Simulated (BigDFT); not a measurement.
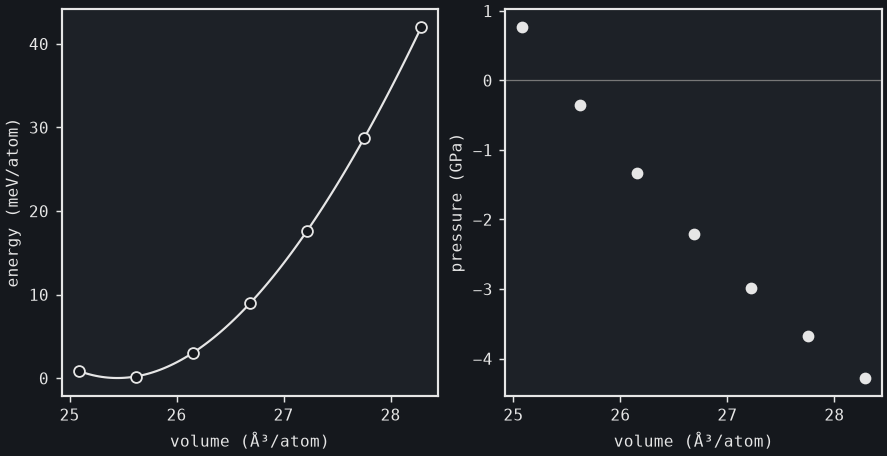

The picture above shows the energy and pressure against volume for In, space group Im-3m (No. 229).

Cell as given: a = 3.765 Å, b = 3.765 Å, c = 3.765 Å, α = 90.00°, β = 90.00°, γ = 90.00°; 2 atoms.

Computed with BigDFT 1.9.6: DFT in wavelets with pseudopotentials, collinear spins; energies at scaled volumes of the given cell, shape and fractions fixed, counted from the fit's minimum, third-order Birch-Murnaghan fit. Level: LDA-PW92, collinear spin.

k mesh 3×3×3; occupations Gaussian; smearing width 0.2 eV; potentials GTH PBE; program settings supercell 0,1,1,1,0,1,1,1,0, grid points 14,14,14.

**Give the fitted equation-of-state parameters.**

A third-order Birch–Murnaghan fit gives V0 = 25.45 Å³/atom, B0 = 51.9 GPa and B′ = 4.7.

**How does the pressure vary with volume?**

It falls from 0.77 GPa at volume 25.08 Å³/atom to −4.28 GPa at 28.29 Å³/atom, and changes sign near 25.45 Å³/atom.

Caveats: coarse mesh; potentials made for another functional.

The LDA-PW92 equation of state behind this took 2.8 min on one thread of Intel Xeon 6975P-C (Granite Rapids). Command: `OMP_NUM_THREADS=1 bigdft`. The host was shared with other jobs, which can slow a run.
